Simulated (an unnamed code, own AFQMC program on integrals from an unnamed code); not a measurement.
# GeO (triplet): quantum Monte Carlo beside coupled cluster, aug-cc-pVTZ

Aim: compute GeO (triplet) with auxiliary-field quantum Monte Carlo on the same integrals as coupled cluster, and set the energies side by side.

Computed with the unnamed code, Gaussian basis, and an in-house AFQMC program on its integrals; all values are calculated. Level: aug-cc-pVTZ, frozen cores.

Plan: PBE (unrestricted); CCSD(T) on UHF; CCSD(T) on UHF; r2SCAN (unrestricted); CCSD(T) on UHF; PBE0 (unrestricted); B3LYP (unrestricted); wB97M-V (unrestricted); B2PLYP (unrestricted); Phaseless AFQMC, CISD trial on UHF; Phaseless AFQMC, single-determinant trial on UHF; Free-projection AFQMC, CISD trial on UHF.

### Step 1. The geometry

The geometry is a PBE0/def2-TZVP stationary point (not a proven minimum). No spin-orbit coupling is included. The filled d shell of Ge may be among the frozen orbitals whatever the setting's name suggests; the logs give the count.

2 atoms, charge 0, spin multiplicity 3.

Atoms are counted from 1 here; the program's logs count them from 0.

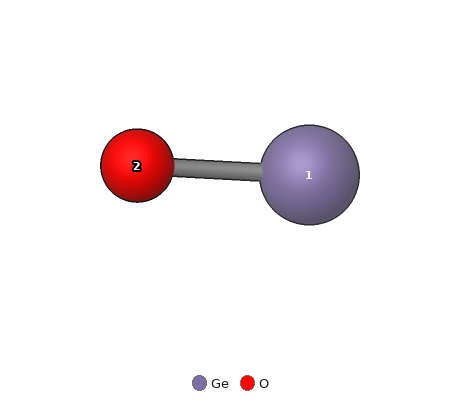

The structure; germanium purple, oxygen red; atoms are numbered from 1 in the order of the file.

Coordinates:

```xyz
2
GeO
Ge    0.00000    0.00000    0.00000
O     0.00000    0.00000    1.85045
```

### Step 2. PBE (unrestricted)

Contents of in.yaml:

```yaml
crystal:
  periodic: [false, false, false]
  atoms:
    - {symbol: Ge, position_ang: [0.000000, 0.000000, 0.000000]}
    - {symbol: O, position_ang: [0.000000, 0.000000, 1.850446]}
basis:
  gaussian: {orbitals: aug-cc-pVTZ}
magnetization: {spin_polarized: true, initial_magnetization: 2}
hamiltonian: {xc: {name: PBE}}
output: {orbitals: {seedname: orbitals}}
```

Started as:

```bash
$ dft run in.yaml --threads 1 --pin off --events-out ev --progress --plain --max-ram 8192MiB --backend cpu
```

The log of the run:

```text
Functional definition: PBE
  name "PBE"
  cite "Perdew, Burke & Ernzerhof, Phys. Rev. Lett. 77, 3865 (1996) doi:10.1103/PhysRevLett.77.3865"
  parent pbe
  parameter kappa = 0.804
  parameter beta = 0.06672455060314922
  exchange = pbe_x(kappa = kappa, mu = beta*pi^2/3)
  correlation = pbe_c(beta = beta)
654 factors; their error is unknown
mean field evaluation 1: about -58541.9395 eV, gradient 5.2e1 eV
mean field evaluation 2: about -58340.6797 eV, gradient 1.4e2 eV
mean field evaluation 4: about -58540.2914 eV, gradient 4.9e1 eV
mean field evaluation 8: about -58553.1701 eV, gradient 2.2e-1 eV
mean field evaluation 16: about -58553.1590 eV, gradient 3.3e-4 eV
mean field evaluation 32: about -58552.7593 eV, gradient 8.3e-6 eV
mean field evaluation 64: about -58552.8569 eV, gradient 8.0e-2 eV
mean field evaluation 96: about -58552.5991 eV, gradient 8.3e0 eV
mean field -58553.15898400 eV, -2151.7889039054 hartree, gradient 3.3e-6 eV, S^2 2.006295; 11 other end points of the search recorded, 0 dependent functions left out
reference -58553.15903766 eV, -2151.7889058774 hartree; 21, 19 occupied and 84, 86 virtual orbitals, 654 factors
Total energy: -58553.15903766 eV, -2151.7889058774 hartree
```

Run time: 12 s. Hardware: 1 thread of AMD EPYC 7R13 (Zen 3), shared host; peak memory 0.73 GiB.

From the report: ⟨S²⟩ of the determinant 2.006 (pure triplet: 2.00).

### Step 3. CCSD(T) on UHF

Changes to in.yaml since step 2:

```diff
@@ -8,3 +8,2 @@
 magnetization: {spin_polarized: true, initial_magnetization: 2}
-hamiltonian: {xc: {name: PBE}}
-output: {orbitals: {seedname: orbitals}}
+correlation: {method: ccsd_t, electrons: outside_noble_gas, hamiltonian_folder: ham}
```

Started as:

```bash
$ dft run in.yaml --threads 1 --pin off --events-out ev --progress --plain --max-ram 24576MiB --backend cuda --devices 0, --max-vram 18GiB
```

The log of the run:

```text
Functional definition: HF
  name "HF"
  cite "Fock, Z. Phys. 61, 126 (1930) doi:10.1007/BF01340294"
  parent pbe
  exchange = exact_x
  correlation = 0
662 factors; integrals over basis functions are off by at most 1.0e-3 eV
mean field evaluation 1: about -58505.2126 eV, gradient 2.8e1 eV
mean field evaluation 2: about -58505.2141 eV, gradient 2.8e1 eV
mean field evaluation 4: about -58509.3981 eV, gradient 3.6e0 eV
mean field evaluation 8: about -58509.7105 eV, gradient 4.4e-1 eV
mean field evaluation 16: about -58509.7192 eV, gradient 1.0e-2 eV
mean field evaluation 32: about -58509.7909 eV, gradient 1.0e0 eV
mean field evaluation 64: about -58509.7192 eV, gradient 4.9e-3 eV
mean field evaluation 96: about -58510.5942 eV, gradient 1.1e-3 eV
mean field evaluation 128: about -58509.1947 eV, gradient 6.5e0 eV
mean field evaluation 160: about -58510.5789 eV, gradient 9.4e-1 eV
mean field evaluation 192: about -58509.9196 eV, gradient 2.8e0 eV
mean field evaluation 224: about -58510.5942 eV, gradient 1.2e-3 eV
mean field evaluation 256: about -58507.0491 eV, gradient 2.0e0 eV
mean field evaluation 288: about -58505.3778 eV, gradient 9.7e-1 eV
mean field evaluation 320: about -58510.8523 eV, gradient 2.7e-3 eV
mean field evaluation 352: about -58510.5942 eV, gradient 7.2e-4 eV
mean field evaluation 384: about -58507.3378 eV, gradient 5.6e-1 eV
mean field evaluation 416: about -58507.1114 eV, gradient 3.8e-4 eV
mean field evaluation 448: about -58508.6500 eV, gradient 7.2e-3 eV
mean field evaluation 480: about -58509.7191 eV, gradient 2.0e-2 eV
mean field evaluation 512: about -58505.0181 eV, gradient 6.9e0 eV
mean field evaluation 544: about -58505.4561 eV, gradient 4.0e0 eV
mean field evaluation 576: about -58505.9270 eV, gradient 5.8e0 eV
mean field evaluation 608: about -58506.4227 eV, gradient 4.2e-3 eV
mean field evaluation 640: about -58505.3834 eV, gradient 7.0e-3 eV
mean field evaluation 672: about -58510.1667 eV, gradient 5.0e0 eV
mean field evaluation 704: about -58510.5874 eV, gradient 5.3e-1 eV
mean field evaluation 736: about -58507.1110 eV, gradient 8.0e-2 eV
mean field evaluation 768: about -58505.9261 eV, gradient 5.7e0 eV
mean field evaluation 800: about -58506.1048 eV, gradient 4.4e0 eV
mean field evaluation 832: about -58505.3583 eV, gradient 1.7e1 eV
mean field evaluation 864: about -58504.6027 eV, gradient 2.3e-2 eV
mean field evaluation 896: about -58504.9132 eV, gradient 7.1e0 eV
mean field evaluation 928: about -58503.9683 eV, gradient 1.8e1 eV
mean field evaluation 960: about -58504.2013 eV, gradient 1.7e1 eV
mean field evaluation 992: about -58507.2364 eV, gradient 2.1e0 eV
mean field evaluation 1024: about -58507.1086 eV, gradient 2.4e-1 eV
mean field -58510.85225551 eV, -2150.2341603100 hartree, gradient 2.8e-6 eV, S^2 2.034595; 18 other end points of the search recorded, 0 dependent functions left out
determinant -58510.85225551 eV, -2150.2341603100 hartree, with singles and doubles -58518.59736397 eV, -2150.5187877959 hartree
determinant -58510.59418707 eV, -2150.2246764695 hartree, with singles and doubles -58518.33816163 eV, -2150.5092622855 hartree
determinant -58509.71916831 eV, -2150.1925201233 hartree, with singles and doubles -58517.93197606 eV, -2150.4943352411 hartree
determinant -58508.65000633 eV, -2150.1532291454 hartree, with singles and doubles -58517.10140089 eV, -2150.4638121666 hartree
determinant -58510.85225551 eV, -2150.2341603100 hartree, with singles and doubles -58518.53972107 eV, -2150.5166694583 hartree
determinant -58510.59418707 eV, -2150.2246764695 hartree, with singles and doubles -58518.27872849 eV, -2150.5070781580 hartree
15 core orbitals not correlated: weight in the atoms' cores, before any rotation towards them, 0.995 or more for the frozen orbitals, at most 0.007 for the correlated occupied ones
reference -58510.85225551 eV, -2150.2341603100 hartree; 6, 4 occupied and 84, 86 virtual orbitals, 662 factors
second order -7.07587220 eV of doubles, -0.00000000 eV of singles
cycle   1  -7.68746503 eV  change    5.2e-7 eV  update   4.2e-6
perturbative correction -0.31070541 eV, -0.0114182132 hartree
Total energy: -58518.85042596 eV, -2150.5280876525 hartree
```

Wall time 13 s (1 × NVIDIA H100 80GB HBM3 with 1 thread of AMD EPYC 7R13 (Zen 3), shared host); peak host memory 0.79 GiB.

From the report: ⟨S²⟩ of the determinant 2.035 (pure triplet: 2.00); correlation -7.9982 eV; T1 0.023; largest double amplitude 0.05.

This run also writes the integrals to the folder ham.

### Step 4. CCSD(T) on UHF

Contents of in.yaml:

```yaml
crystal:
  periodic: [false, false, false]
  atoms:
    - {symbol: Ge, position_ang: [0.000000, 0.000000, 0.000000]}
    - {symbol: O, position_ang: [0.000000, 0.000000, 1.850446]}
basis:
  gaussian: {orbitals: "def2-TZVPPD.json"}
magnetization: {spin_polarized: true, initial_magnetization: 2}
correlation: {method: ccsd_t, electrons: outside_noble_gas}
```

The command is unchanged.

The log of the run:

```text
Functional definition: HF
  name "HF"
  cite "Fock, Z. Phys. 61, 126 (1930) doi:10.1007/BF01340294"
  parent pbe
  exchange = exact_x
  correlation = 0
591 factors; integrals over basis functions are off by at most 1.2e-3 eV
mean field evaluation 1: about -58504.1800 eV, gradient 2.8e1 eV
mean field evaluation 2: about -58504.1822 eV, gradient 2.8e1 eV
mean field evaluation 4: about -58508.3912 eV, gradient 3.6e0 eV
mean field evaluation 8: about -58508.7233 eV, gradient 3.1e-1 eV
mean field evaluation 16: about -58508.8119 eV, gradient 1.1e0 eV
mean field evaluation 32: about -58509.6035 eV, gradient 7.6e-2 eV
mean field evaluation 64: about -58509.6705 eV, gradient 3.9e0 eV
mean field evaluation 96: about -58509.8647 eV, gradient 2.3e-3 eV
mean field evaluation 128: about -58500.4503 eV, gradient 2.4e1 eV
mean field evaluation 160: about -58509.3882 eV, gradient 4.0e0 eV
mean field evaluation 192: about -58506.5967 eV, gradient 6.4e0 eV
mean field evaluation 224: about -58509.8643 eV, gradient 1.9e-1 eV
mean field evaluation 256: about -58506.5293 eV, gradient 2.6e1 eV
mean field evaluation 288: about -58506.2855 eV, gradient 1.1e-3 eV
mean field evaluation 320: about -58508.7271 eV, gradient 1.6e-1 eV
mean field evaluation 352: about -58509.8640 eV, gradient 1.6e-1 eV
mean field evaluation 384: about -58509.6036 eV, gradient 4.2e-3 eV
mean field evaluation 416: about -58505.8060 eV, gradient 4.6e0 eV
mean field evaluation 448: about -58507.5650 eV, gradient 1.7e0 eV
mean field evaluation 480: about -58503.6456 eV, gradient 3.4e1 eV
mean field evaluation 512: about -58504.2322 eV, gradient 5.1e0 eV
mean field evaluation 544: about -58504.6564 eV, gradient 9.9e-4 eV
mean field evaluation 576: about -58505.3586 eV, gradient 1.2e0 eV
mean field evaluation 608: about -58505.1009 eV, gradient 7.7e-1 eV
mean field evaluation 640: about -58504.9945 eV, gradient 1.5e-1 eV
mean field evaluation 672: about -58509.8647 eV, gradient 1.0e-2 eV
mean field evaluation 704: about -58509.8647 eV, gradient 4.8e-4 eV
mean field evaluation 736: about -58506.0101 eV, gradient 2.5e0 eV
mean field evaluation 768: about -58507.5653 eV, gradient 2.9e0 eV
mean field evaluation 800: about -58506.2855 eV, gradient 7.4e-4 eV
mean field evaluation 832: about -58504.7739 eV, gradient 5.2e0 eV
mean field evaluation 864: about -58509.5278 eV, gradient 2.2e0 eV
mean field evaluation 896: about -58503.0798 eV, gradient 2.4e1 eV
mean field evaluation 928: about -58505.4637 eV, gradient 4.6e0 eV
mean field evaluation 960: about -58505.6115 eV, gradient 2.7e0 eV
mean field -58509.86474187 eV, -2150.1978698528 hartree, gradient 2.5e-6 eV, S^2 2.034075; 17 other end points of the search recorded, 0 dependent functions left out
determinant -58509.86474187 eV, -2150.1978698528 hartree, with singles and doubles -58517.44658282 eV, -2150.4764973689 hartree
determinant -58509.60360874 eV, -2150.1882733873 hartree, with singles and doubles -58517.18531640 eV, -2150.4668960050 hartree
determinant -58508.72741853 eV, -2150.1560739910 hartree, with singles and doubles -58516.77394382 eV, -2150.4517783416 hartree
determinant -58507.65148568 eV, -2150.1165341883 hartree, with singles and doubles -58515.96426959 eV, -2150.4220233622 hartree
determinant -58509.86474187 eV, -2150.1978698528 hartree, with singles and doubles -58517.41633116 eV, -2150.4753856409 hartree
determinant -58509.60360874 eV, -2150.1882733873 hartree, with singles and doubles -58517.14998467 eV, -2150.4655975878 hartree
15 core orbitals not correlated: weight in the atoms' cores, before any rotation towards them, 0.995 or more for the frozen orbitals, at most 0.007 for the correlated occupied ones
reference -58509.86474187 eV, -2150.1978698528 hartree; 6, 4 occupied and 73, 75 virtual orbitals, 591 factors
second order -6.92184859 eV of doubles, -0.00000000 eV of singles
cycle   1  -7.55158899 eV  change    3.1e-7 eV  update   3.5e-6
perturbative correction -0.29323222 eV, -0.0107760854 hartree
Total energy: -58517.70956308 eV, -2150.4861617149 hartree
```

It took 14 s on 1 × NVIDIA H100 80GB HBM3 with 1 thread of AMD EPYC 7R13 (Zen 3), shared host; peak host memory 0.77 GiB.

From the report: ⟨S²⟩ of the determinant 2.034 (pure triplet: 2.00); correlation -7.8448 eV; T1 0.023; largest double amplitude 0.06.

### Step 5. r2SCAN (unrestricted)

Contents of in.yaml:

```yaml
crystal:
  periodic: [false, false, false]
  atoms:
    - {symbol: Ge, position_ang: [0.000000, 0.000000, 0.000000]}
    - {symbol: O, position_ang: [0.000000, 0.000000, 1.850446]}
basis:
  gaussian: {orbitals: aug-cc-pVTZ}
magnetization: {spin_polarized: true, initial_magnetization: 2}
hamiltonian: {xc: {name: r2SCAN}}
```

Started as:

```bash
$ dft run in.yaml --threads 1 --pin off --events-out ev --progress --plain --max-ram 8192MiB --backend cpu
```

The log of the run:

```text
Functional definition: r2SCAN
  name "r2SCAN"
  cite "Furness, Kaplan, Ning, Perdew & Sun, J. Phys. Chem. Lett. 11, 8208 (2020) doi:10.1021/acs.jpclett.0c02405"
  cite "Furness, Kaplan, Ning, Perdew & Sun, J. Phys. Chem. Lett. 11, 9248 (2020) doi:10.1021/acs.jpclett.0c03077"
  parent r2scan
  parameter k0 = 0.174
  parameter k1 = 0.065
  parameter a1 = 4.9479
  exchange = r2scan_x(k0 = k0, k1 = k1, a1 = a1)
  correlation = r2scan_c
654 factors; their error is unknown
mean field evaluation 1: about -58552.3372 eV, gradient 4.8e1 eV
mean field evaluation 2: about -58367.8294 eV, gradient 1.3e2 eV
mean field evaluation 4: about -58555.6503 eV, gradient 3.6e1 eV
mean field evaluation 8: about -58562.5477 eV, gradient 1.7e-1 eV
mean field evaluation 16: about -58562.5407 eV, gradient 6.3e-4 eV
mean field evaluation 32: about -58561.9273 eV, gradient 3.9e-4 eV
mean field evaluation 64: about -58562.4726 eV, gradient 1.3e0 eV
mean field -58562.54066236 eV, -2152.1336742258 hartree, gradient 1.2e-5 eV, S^2 2.014683; 10 other end points of the search recorded, 0 dependent functions left out
reference -58562.54068362 eV, -2152.1336750072 hartree; 21, 19 occupied and 84, 86 virtual orbitals, 654 factors
Total energy: -58562.54068362 eV, -2152.1336750072 hartree
```

It took 25 s on 1 thread of AMD EPYC 7R13 (Zen 3), shared host; peak memory 0.73 GiB.

From the report: ⟨S²⟩ of the determinant 2.015 (pure triplet: 2.00).

### Step 6. CCSD(T) on UHF

Changes to in.yaml since step 5:

```diff
@@ -6,4 +6,4 @@
 basis:
-  gaussian: {orbitals: aug-cc-pVTZ}
+  gaussian: {orbitals: "def2-QZVPPD.json"}
 magnetization: {spin_polarized: true, initial_magnetization: 2}
-hamiltonian: {xc: {name: r2SCAN}}
+correlation: {method: ccsd_t, electrons: outside_noble_gas}
```

Started as:

```bash
$ dft run in.yaml --threads 1 --pin off --events-out ev --progress --plain --max-ram 24576MiB --backend cuda --devices 0, --max-vram 18GiB
```

The log of the run:

```text
Functional definition: HF
  name "HF"
  cite "Fock, Z. Phys. 61, 126 (1930) doi:10.1007/BF01340294"
  parent pbe
  exchange = exact_x
  correlation = 0
1045 factors; integrals over basis functions are off by at most 8.4e-4 eV
mean field evaluation 1: about -58505.4355 eV, gradient 2.8e1 eV
mean field evaluation 2: about -58505.4365 eV, gradient 2.8e1 eV
mean field evaluation 4: about -58509.6101 eV, gradient 3.8e0 eV
mean field evaluation 8: about -58509.9370 eV, gradient 3.3e-1 eV
mean field evaluation 16: about -58510.0262 eV, gradient 1.2e0 eV
mean field evaluation 32: about -58510.8203 eV, gradient 1.1e-1 eV
mean field evaluation 64: about -58511.0588 eV, gradient 8.8e-1 eV
mean field evaluation 96: about -58510.9679 eV, gradient 7.2e-1 eV
mean field evaluation 128: about -58510.8218 eV, gradient 3.9e-3 eV
mean field evaluation 160: about -58510.8205 eV, gradient 7.3e-6 eV
mean field evaluation 192: about -58510.8204 eV, gradient 2.8e-2 eV
mean field evaluation 224: about -58507.5358 eV, gradient 4.1e-1 eV
mean field evaluation 256: about -58509.9418 eV, gradient 1.4e-4 eV
mean field evaluation 288: about -58511.0768 eV, gradient 1.7e-1 eV
mean field evaluation 320: about -58510.8204 eV, gradient 2.0e-2 eV
mean field evaluation 352: about -58507.5420 eV, gradient 7.9e-4 eV
mean field evaluation 384: about -58507.2357 eV, gradient 2.9e0 eV
mean field evaluation 416: about -58508.1025 eV, gradient 6.9e0 eV
mean field evaluation 448: about -58509.9418 eV, gradient 1.3e-3 eV
mean field evaluation 480: about -58505.9102 eV, gradient 4.5e-3 eV
mean field evaluation 512: about -58506.4548 eV, gradient 2.4e-1 eV
mean field evaluation 544: about -58506.4519 eV, gradient 2.8e-3 eV
mean field evaluation 576: about -58506.6507 eV, gradient 4.6e-4 eV
mean field evaluation 608: about -58505.5361 eV, gradient 1.0e1 eV
mean field evaluation 640: about -58511.0777 eV, gradient 1.0e-3 eV
mean field evaluation 672: about -58511.0777 eV, gradient 1.3e-3 eV
mean field evaluation 704: about -58509.9418 eV, gradient 3.2e-4 eV
mean field evaluation 736: about -58507.3326 eV, gradient 5.6e-4 eV
mean field evaluation 768: about -58507.5414 eV, gradient 1.0e-1 eV
mean field evaluation 800: about -58505.6123 eV, gradient 7.4e0 eV
mean field evaluation 832: about -58510.7253 eV, gradient 2.4e0 eV
mean field evaluation 864: about -58511.0777 eV, gradient 2.3e-2 eV
mean field evaluation 896: about -58503.6867 eV, gradient 2.0e1 eV
mean field -58511.07770089 eV, -2150.2424452748 hartree, gradient 2.9e-6 eV, S^2 2.034532; 18 other end points of the search recorded, 0 dependent functions left out
determinant -58511.07770089 eV, -2150.2424452748 hartree, with singles and doubles -58519.23341250 eV, -2150.5421621483 hartree
determinant -58510.82045551 eV, -2150.2329916815 hartree, with singles and doubles -58518.97741054 eV, -2150.5327542497 hartree
determinant -58509.94178222 eV, -2150.2007010336 hartree, with singles and doubles -58518.55912614 eV, -2150.5173825816 hartree
determinant -58508.87392476 eV, -2150.1614579957 hartree, with singles and doubles -58517.69781082 eV, -2150.4857298276 hartree
determinant -58511.07770089 eV, -2150.2424452748 hartree, with singles and doubles -58519.10768634 eV, -2150.5375417973 hartree
determinant -58510.82045551 eV, -2150.2329916815 hartree, with singles and doubles -58518.85115818 eV, -2150.5281145612 hartree
15 core orbitals not correlated: weight in the atoms' cores, before any rotation towards them, 0.995 or more for the frozen orbitals, at most 0.007 for the correlated occupied ones
reference -58511.07770089 eV, -2150.2424452748 hartree; 6, 4 occupied and 140, 142 virtual orbitals, 1045 factors
second order -7.48579054 eV of doubles, -0.00000000 eV of singles
cycle   1  -8.02998537 eV  change    8.5e-8 eV  update   3.3e-6
perturbative correction -0.32731513 eV, -0.0120286092 hartree
Total energy: -58519.43500139 eV, -2150.5495704035 hartree
```

Wall time 20 s (1 × NVIDIA H100 80GB HBM3 with 1 thread of AMD EPYC 7R13 (Zen 3), shared host); peak host memory 0.89 GiB.

From the report: ⟨S²⟩ of the determinant 2.035 (pure triplet: 2.00); correlation -8.3573 eV; T1 0.022; largest double amplitude 0.06.

### Step 7. PBE0 (unrestricted)

Contents of in.yaml:

```yaml
crystal:
  periodic: [false, false, false]
  atoms:
    - {symbol: Ge, position_ang: [0.000000, 0.000000, 0.000000]}
    - {symbol: O, position_ang: [0.000000, 0.000000, 1.850446]}
basis:
  gaussian: {orbitals: aug-cc-pVTZ}
magnetization: {spin_polarized: true, initial_magnetization: 2}
hamiltonian: {xc: {name: PBE0}}
output: {orbitals: {seedname: orbitals}}
```

Started as:

```bash
$ dft run in.yaml --threads 1 --pin off --events-out ev --progress --plain --max-ram 8192MiB --backend cpu
```

The log of the run:

```text
Functional definition: PBE0
  name "PBE0"
  cite "Adamo & Barone, J. Chem. Phys. 110, 6158 (1999) doi:10.1063/1.478522"
  cite "Perdew, Burke & Ernzerhof, Phys. Rev. Lett. 77, 3865 (1996) doi:10.1103/PhysRevLett.77.3865"
  parent pbe
  parameter a = 0.25
  parameter kappa = 0.804
  parameter beta = 0.06672455060314922
  exchange = (1 - a)*pbe_x(kappa = kappa, mu = beta*pi^2/3) + a*exact_x
  correlation = pbe_c(beta = beta)
720 factors; their error is unknown
mean field evaluation 1: about -58545.5793 eV, gradient 4.3e1 eV
mean field evaluation 2: about -58392.4506 eV, gradient 1.3e2 eV
mean field evaluation 4: about -58553.3606 eV, gradient 6.8e0 eV
mean field evaluation 8: about -58553.5873 eV, gradient 8.5e-2 eV
mean field evaluation 16: about -58553.8368 eV, gradient 1.4e-4 eV
mean field evaluation 32: about -58554.4913 eV, gradient 3.8e-2 eV
mean field -58554.49133502 eV, -2151.8378669024 hartree, gradient 8.4e-6 eV, S^2 2.009570; 4 other end points of the search recorded, 0 dependent functions left out
reference -58554.49137244 eV, -2151.8378682773 hartree; 21, 19 occupied and 84, 86 virtual orbitals, 720 factors
Total energy: -58554.49137244 eV, -2151.8378682773 hartree
```

It took 14 s on 1 thread of AMD EPYC 7R13 (Zen 3), shared host; peak memory 0.73 GiB.

From the report: ⟨S²⟩ of the determinant 2.010 (pure triplet: 2.00).

(Continued in part 2 of 2.)
